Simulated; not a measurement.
# NO+ (triplet): BHLYP, CAM-B3LYP over a scan of the distance N1–O2, 6-31G, part 2 of 2

Gaussian basis; 6-31G, all electrons in the functionals. The steps go on from the part before.

### Step 16. CAM-B3LYP, 1.377 Å

Input file in.yaml:

```yaml
crystal:
  periodic: [false, false, false]
  atoms:
    - {symbol: N, position_ang: [0.000000, 0.000000, 0.000000]}
    - {symbol: O, position_ang: [0.000000, 0.000000, 1.377000]}
basis:
  gaussian: {orbitals: 6-31G}
total_charge: 1
magnetization: {spin_polarized: true, initial_magnetization: 2}
hamiltonian: {xc: {name: CAM-B3LYP}}
```

Command:

```console
> dft run in.yaml --threads 1 --pin off --events-out ev --progress --plain --max-ram 2393MiB
```

Output, shortened:

```text
Functional definition: CAM-B3LYP
  name "CAM-B3LYP"
  cite "Yanai, Tew & Handy, Chem. Phys. Lett. 393, 51 (2004) doi:10.1016/j.cplett.2004.06.011"
  cite "Iikura, Tsuneda, Yanai & Hirao, J. Chem. Phys. 115, 3540 (2001) doi:10.1063/1.1383587"
  cite "Becke, Phys. Rev. A 38, 3098 (1988) doi:10.1103/PhysRevA.38.3098"
  cite "Lee, Yang & Parr, Phys. Rev. B 37, 785 (1988) doi:10.1103/PhysRevB.37.785"
  cite "Vosko, Wilk & Nusair, Can. J. Phys. 58, 1200 (1980) doi:10.1139/p80-159"
[...]
  # Exact exchange under (alpha + beta erf(omega r))/r, Becke's under what is left of 1/r.
[...]
210 factors; integrals over basis functions are off by at most 9.2e-5 eV
78 factors; integrals over basis functions are off by at most 4.8e-6 eV
[...]
mean field -3515.44307318 eV, -129.1901500864 hartree, gradient 1.3e-5 eV, S^2 2.005145; 5 other end points of the search recorded, 0 dependent functions left out
reference -3515.44311524 eV, -129.1901516323 hartree; 8, 6 occupied and 10, 12 virtual orbitals, 210 factors
Total energy: -3515.44311524 eV, -129.1901516323 hartree
```

Run time: 1 s. Hardware: 1 thread of AMD EPYC 7B13, shared host.

From the report: ⟨S²⟩ of the determinant 2.005 (pure triplet: 2.00).

From 1.268 Å: -1.8 kJ/mol.

### Step 17. CAM-B3LYP, 1.512 Å

in.yaml, as its differences from that of step 16:

```diff
@@ -4,3 +4,3 @@
     - {symbol: N, position_ang: [0.000000, 0.000000, 0.000000]}
-    - {symbol: O, position_ang: [0.000000, 0.000000, 1.377000]}
+    - {symbol: O, position_ang: [0.000000, 0.000000, 1.512000]}
 basis:
```

Same command.

Output, shortened:

```text
Functional definition: CAM-B3LYP
  name "CAM-B3LYP"
  cite "Yanai, Tew & Handy, Chem. Phys. Lett. 393, 51 (2004) doi:10.1016/j.cplett.2004.06.011"
  cite "Iikura, Tsuneda, Yanai & Hirao, J. Chem. Phys. 115, 3540 (2001) doi:10.1063/1.1383587"
  cite "Becke, Phys. Rev. A 38, 3098 (1988) doi:10.1103/PhysRevA.38.3098"
  cite "Lee, Yang & Parr, Phys. Rev. B 37, 785 (1988) doi:10.1103/PhysRevB.37.785"
  cite "Vosko, Wilk & Nusair, Can. J. Phys. 58, 1200 (1980) doi:10.1139/p80-159"
[...]
  # Exact exchange under (alpha + beta erf(omega r))/r, Becke's under what is left of 1/r.
[...]
210 factors; integrals over basis functions are off by at most 9.4e-5 eV
78 factors; integrals over basis functions are off by at most 5.0e-6 eV
[...]
mean field -3515.00595233 eV, -129.1740861917 hartree, gradient 2.5e-5 eV, S^2 2.205680; 4 other end points of the search recorded, 0 dependent functions left out
reference -3515.00599490 eV, -129.1740877560 hartree; 8, 6 occupied and 10, 12 virtual orbitals, 210 factors
Total energy: -3515.00599490 eV, -129.1740877560 hartree
```

It took 0.94 s on 1 thread of AMD EPYC 7B13, shared host.

From the report: ⟨S²⟩ of the determinant 2.206 (pure triplet: 2.00).

From 1.268 Å: +40.4 kJ/mol.

### Step 18. CAM-B3LYP, 1.766 Å

in.yaml, as its differences from that of step 17:

```diff
@@ -4,3 +4,3 @@
     - {symbol: N, position_ang: [0.000000, 0.000000, 0.000000]}
-    - {symbol: O, position_ang: [0.000000, 0.000000, 1.512000]}
+    - {symbol: O, position_ang: [0.000000, 0.000000, 1.766000]}
 basis:
```

Launched as before.

Output, shortened:

```text
Functional definition: CAM-B3LYP
  name "CAM-B3LYP"
  cite "Yanai, Tew & Handy, Chem. Phys. Lett. 393, 51 (2004) doi:10.1016/j.cplett.2004.06.011"
  cite "Iikura, Tsuneda, Yanai & Hirao, J. Chem. Phys. 115, 3540 (2001) doi:10.1063/1.1383587"
  cite "Becke, Phys. Rev. A 38, 3098 (1988) doi:10.1103/PhysRevA.38.3098"
  cite "Lee, Yang & Parr, Phys. Rev. B 37, 785 (1988) doi:10.1103/PhysRevB.37.785"
  cite "Vosko, Wilk & Nusair, Can. J. Phys. 58, 1200 (1980) doi:10.1139/p80-159"
[...]
  # Exact exchange under (alpha + beta erf(omega r))/r, Becke's under what is left of 1/r.
[...]
207 factors; integrals over basis functions are off by at most 1.8e-4 eV
78 factors; integrals over basis functions are off by at most 3.3e-6 eV
[...]
mean field -3514.32679468 eV, -129.1491276084 hartree, gradient 2.3e-5 eV, S^2 2.889880; 7 other end points of the search recorded, 0 dependent functions left out
reference -3514.32684107 eV, -129.1491293131 hartree; 8, 6 occupied and 10, 12 virtual orbitals, 207 factors
Total energy: -3514.32684107 eV, -129.1491293131 hartree
```

Wall time 1.3 s (1 thread of AMD EPYC 7B13, shared host).

From the report: ⟨S²⟩ of the determinant 2.890 (pure triplet: 2.00). The determinant of CAM-B3LYP (⟨S²⟩ 2.89) is far from a pure spin state, so its energy mixes those of several spin states; that is harmless only where they are near-degenerate.

From 1.268 Å: +105.9 kJ/mol.

### Step 19. CAM-B3LYP, 2.064 Å

in.yaml, as its differences from that of step 18:

```diff
@@ -4,3 +4,3 @@
     - {symbol: N, position_ang: [0.000000, 0.000000, 0.000000]}
-    - {symbol: O, position_ang: [0.000000, 0.000000, 1.766000]}
+    - {symbol: O, position_ang: [0.000000, 0.000000, 2.064000]}
 basis:
```

Launched as before.

Output, shortened:

```text
Functional definition: CAM-B3LYP
  name "CAM-B3LYP"
  cite "Yanai, Tew & Handy, Chem. Phys. Lett. 393, 51 (2004) doi:10.1016/j.cplett.2004.06.011"
  cite "Iikura, Tsuneda, Yanai & Hirao, J. Chem. Phys. 115, 3540 (2001) doi:10.1063/1.1383587"
  cite "Becke, Phys. Rev. A 38, 3098 (1988) doi:10.1103/PhysRevA.38.3098"
  cite "Lee, Yang & Parr, Phys. Rev. B 37, 785 (1988) doi:10.1103/PhysRevB.37.785"
  cite "Vosko, Wilk & Nusair, Can. J. Phys. 58, 1200 (1980) doi:10.1139/p80-159"
[...]
  # Exact exchange under (alpha + beta erf(omega r))/r, Becke's under what is left of 1/r.
[...]
207 factors; integrals over basis functions are off by at most 2.0e-4 eV
78 factors; integrals over basis functions are off by at most 4.4e-6 eV
[...]
mean field -3513.86455619 eV, -129.1321406571 hartree, gradient 2.6e-5 eV, S^2 3.203925; 11 other end points of the search recorded, 0 dependent functions left out
reference -3513.86460525 eV, -129.1321424600 hartree; 8, 6 occupied and 10, 12 virtual orbitals, 207 factors
Total energy: -3513.86460525 eV, -129.1321424600 hartree
```

It took 1.8 s on 1 thread of AMD EPYC 7B13, shared host.

From the report: ⟨S²⟩ of the determinant 3.204 (pure triplet: 2.00). The determinant of CAM-B3LYP (⟨S²⟩ 3.20) is far from a pure spin state, so its energy mixes those of several spin states; that is harmless only where they are near-degenerate.

From 1.268 Å: +150.5 kJ/mol.

### Step 20. CAM-B3LYP, 2.378 Å

in.yaml, as its differences from that of step 19:

```diff
@@ -4,3 +4,3 @@
     - {symbol: N, position_ang: [0.000000, 0.000000, 0.000000]}
-    - {symbol: O, position_ang: [0.000000, 0.000000, 2.064000]}
+    - {symbol: O, position_ang: [0.000000, 0.000000, 2.378000]}
 basis:
```

Launched as before.

Output, shortened:

```text
Functional definition: CAM-B3LYP
  name "CAM-B3LYP"
  cite "Yanai, Tew & Handy, Chem. Phys. Lett. 393, 51 (2004) doi:10.1016/j.cplett.2004.06.011"
  cite "Iikura, Tsuneda, Yanai & Hirao, J. Chem. Phys. 115, 3540 (2001) doi:10.1063/1.1383587"
  cite "Becke, Phys. Rev. A 38, 3098 (1988) doi:10.1103/PhysRevA.38.3098"
  cite "Lee, Yang & Parr, Phys. Rev. B 37, 785 (1988) doi:10.1103/PhysRevB.37.785"
  cite "Vosko, Wilk & Nusair, Can. J. Phys. 58, 1200 (1980) doi:10.1139/p80-159"
[...]
  # Exact exchange under (alpha + beta erf(omega r))/r, Becke's under what is left of 1/r.
[...]
207 factors; integrals over basis functions are off by at most 2.6e-4 eV
78 factors; integrals over basis functions are off by at most 5.1e-6 eV
[...]
mean field -3513.43981129 eV, -129.1165315699 hartree, gradient 8.6e-6 eV, S^2 3.361565; 16 other end points of the search recorded, 0 dependent functions left out
reference -3513.43986193 eV, -129.1165334309 hartree; 8, 6 occupied and 10, 12 virtual orbitals, 207 factors
Total energy: -3513.43986193 eV, -129.1165334309 hartree
```

It took 3 s on 1 thread of AMD EPYC 7B13, shared host.

From the report: ⟨S²⟩ of the determinant 3.362 (pure triplet: 2.00). The determinant of CAM-B3LYP (⟨S²⟩ 3.36) is far from a pure spin state, so its energy mixes those of several spin states; that is harmless only where they are near-degenerate.

From 1.268 Å: +191.5 kJ/mol.

### Step 21. CAM-B3LYP, 2.829 Å

in.yaml, as its differences from that of step 20:

```diff
@@ -4,3 +4,3 @@
     - {symbol: N, position_ang: [0.000000, 0.000000, 0.000000]}
-    - {symbol: O, position_ang: [0.000000, 0.000000, 2.378000]}
+    - {symbol: O, position_ang: [0.000000, 0.000000, 2.829000]}
 basis:
```

The command is unchanged.

Output, shortened:

```text
Functional definition: CAM-B3LYP
  name "CAM-B3LYP"
  cite "Yanai, Tew & Handy, Chem. Phys. Lett. 393, 51 (2004) doi:10.1016/j.cplett.2004.06.011"
  cite "Iikura, Tsuneda, Yanai & Hirao, J. Chem. Phys. 115, 3540 (2001) doi:10.1063/1.1383587"
  cite "Becke, Phys. Rev. A 38, 3098 (1988) doi:10.1103/PhysRevA.38.3098"
  cite "Lee, Yang & Parr, Phys. Rev. B 37, 785 (1988) doi:10.1103/PhysRevB.37.785"
  cite "Vosko, Wilk & Nusair, Can. J. Phys. 58, 1200 (1980) doi:10.1139/p80-159"
[...]
  # Exact exchange under (alpha + beta erf(omega r))/r, Becke's under what is left of 1/r.
[...]
209 factors; integrals over basis functions are off by at most 3.0e-4 eV
78 factors; integrals over basis functions are off by at most 4.5e-6 eV
[...]
mean field -3512.98278232 eV, -129.0997360651 hartree, gradient 6.7e-6 eV, S^2 3.461405; 13 other end points of the search recorded, 0 dependent functions left out
reference -3512.98283595 eV, -129.0997380360 hartree; 8, 6 occupied and 10, 12 virtual orbitals, 209 factors
Total energy: -3512.98283595 eV, -129.0997380360 hartree
```

It took 3.5 s on 1 thread of AMD EPYC 7B13, shared host.

From the report: ⟨S²⟩ of the determinant 3.461 (pure triplet: 2.00). The determinant of CAM-B3LYP (⟨S²⟩ 3.46) is far from a pure spin state, so its energy mixes those of several spin states; that is harmless only where they are near-degenerate.

From 1.268 Å: +235.6 kJ/mol.

### Step 22. CAM-B3LYP, 3.342 Å

in.yaml, as its differences from that of step 21:

```diff
@@ -4,3 +4,3 @@
     - {symbol: N, position_ang: [0.000000, 0.000000, 0.000000]}
-    - {symbol: O, position_ang: [0.000000, 0.000000, 2.829000]}
+    - {symbol: O, position_ang: [0.000000, 0.000000, 3.342000]}
 basis:
```

Launched as before.

Output, shortened:

```text
Functional definition: CAM-B3LYP
  name "CAM-B3LYP"
  cite "Yanai, Tew & Handy, Chem. Phys. Lett. 393, 51 (2004) doi:10.1016/j.cplett.2004.06.011"
  cite "Iikura, Tsuneda, Yanai & Hirao, J. Chem. Phys. 115, 3540 (2001) doi:10.1063/1.1383587"
  cite "Becke, Phys. Rev. A 38, 3098 (1988) doi:10.1103/PhysRevA.38.3098"
  cite "Lee, Yang & Parr, Phys. Rev. B 37, 785 (1988) doi:10.1103/PhysRevB.37.785"
  cite "Vosko, Wilk & Nusair, Can. J. Phys. 58, 1200 (1980) doi:10.1139/p80-159"
[...]
  # Exact exchange under (alpha + beta erf(omega r))/r, Becke's under what is left of 1/r.
[...]
207 factors; integrals over basis functions are off by at most 4.5e-4 eV
78 factors; integrals over basis functions are off by at most 4.7e-6 eV
[...]
mean field -3512.70274331 eV, -129.0894448211 hartree, gradient 1.4e-6 eV, S^2 3.504425; 17 other end points of the search recorded, 0 dependent functions left out
reference -3512.70280008 eV, -129.0894469074 hartree; 8, 6 occupied and 10, 12 virtual orbitals, 207 factors
Total energy: -3512.70280008 eV, -129.0894469074 hartree
```

Wall time 7.5 s (1 thread of AMD EPYC 7B13, shared host).

From the report: ⟨S²⟩ of the determinant 3.504 (pure triplet: 2.00). The determinant of CAM-B3LYP (⟨S²⟩ 3.50) is far from a pure spin state, so its energy mixes those of several spin states; that is harmless only where they are near-degenerate.

From 1.268 Å: +262.6 kJ/mol.

### Step 23. CAM-B3LYP, 4.287 Å

in.yaml, as its differences from that of step 22:

```diff
@@ -4,3 +4,3 @@
     - {symbol: N, position_ang: [0.000000, 0.000000, 0.000000]}
-    - {symbol: O, position_ang: [0.000000, 0.000000, 3.342000]}
+    - {symbol: O, position_ang: [0.000000, 0.000000, 4.287000]}
 basis:
```

The command is unchanged.

Output, shortened:

```text
Functional definition: CAM-B3LYP
  name "CAM-B3LYP"
  cite "Yanai, Tew & Handy, Chem. Phys. Lett. 393, 51 (2004) doi:10.1016/j.cplett.2004.06.011"
  cite "Iikura, Tsuneda, Yanai & Hirao, J. Chem. Phys. 115, 3540 (2001) doi:10.1063/1.1383587"
  cite "Becke, Phys. Rev. A 38, 3098 (1988) doi:10.1103/PhysRevA.38.3098"
  cite "Lee, Yang & Parr, Phys. Rev. B 37, 785 (1988) doi:10.1103/PhysRevB.37.785"
  cite "Vosko, Wilk & Nusair, Can. J. Phys. 58, 1200 (1980) doi:10.1139/p80-159"
[...]
  # Exact exchange under (alpha + beta erf(omega r))/r, Becke's under what is left of 1/r.
[...]
207 factors; integrals over basis functions are off by at most 1.0e-4 eV
78 factors; integrals over basis functions are off by at most 4.0e-6 eV
[...]
mean field -3512.56704987 eV, -129.0844581794 hartree, gradient 9.1e-6 eV, S^2 3.524967; 10 other end points of the search recorded, 0 dependent functions left out
reference -3512.56711362 eV, -129.0844605220 hartree; 8, 6 occupied and 10, 12 virtual orbitals, 207 factors
Total energy: -3512.56711362 eV, -129.0844605220 hartree
```

Run time: 3.6 s. Hardware: 1 thread of AMD EPYC 7B13, shared host.

From the report: ⟨S²⟩ of the determinant 3.525 (pure triplet: 2.00). The determinant of CAM-B3LYP (⟨S²⟩ 3.52) is far from a pure spin state, so its energy mixes those of several spin states; that is harmless only where they are near-degenerate.

From 1.268 Å: +275.7 kJ/mol.

### Step 24. Against the wave-function levels

The yardstick is full CI for this spin, exact in this basis with these frozen cores. It comes from earlier runs at the same points. Energies in kJ/mol, counted from 1.268 Å; blanks weren't run or aren't comparable.

```csv
level,1.016 Å,1.127 Å,1.268 Å,1.377 Å,1.512 Å,1.766 Å,2.064 Å,2.378 Å,2.829 Å,3.342 Å,4.287 Å
FCI,322.3,114.4,0.0,-28.4,-26.5,6.1,55.7,108.3,165.0,194.3,203.9
BHLYP,247.3,87.9,0.0,7.5,40.3,,,128.0,172.5,199.8,211.6
CAM-B3LYP,236.3,61.0,0.0,-1.8,40.4,,,191.5,235.6,262.6,275.7
```

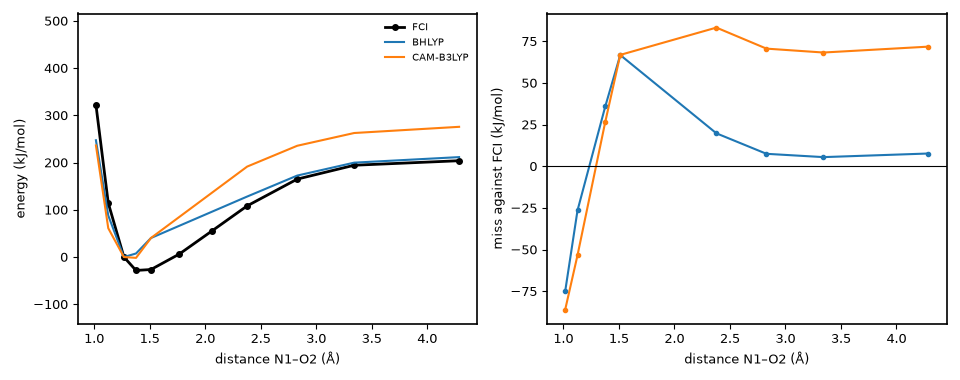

Left: the curves (the axis may cut off levels that run far away). Right: misses against FCI, in the same colours.

Largest miss and mean time a point (FCI took 79 s a point; shared hosts):

```csv
level,largest miss (kJ/mol),where,time a point
BHLYP,-75.0,1.016 Å,1.6 s
CAM-B3LYP,-86.0,1.016 Å,2.2 s
```

### Step 25. What came out

The summary covers parts 1 to 2.

```
               quantity                   value
  span of the FCI curve            350.7 kJ/mol
    largest miss, BHLYP  -75.0 kJ/mol (1.016 Å)
largest miss, CAM-B3LYP  -86.0 kJ/mol (1.016 Å)
```

Of the functionals, BHLYP keep the smallest largest miss at the points compared (at most 75.0 kJ/mol) and CAM-B3LYP strays most (86.0 kJ/mol, at 1.016 Å). BHLYP, CAM-B3LYP clearly break the spin symmetry at some points (⟨S²⟩ up to 1.55 above the pure value), so energy there is bought with a mixed spin. Functionals and the yardstick converge differently with the basis, so part of each miss in 6-31G is the basis.
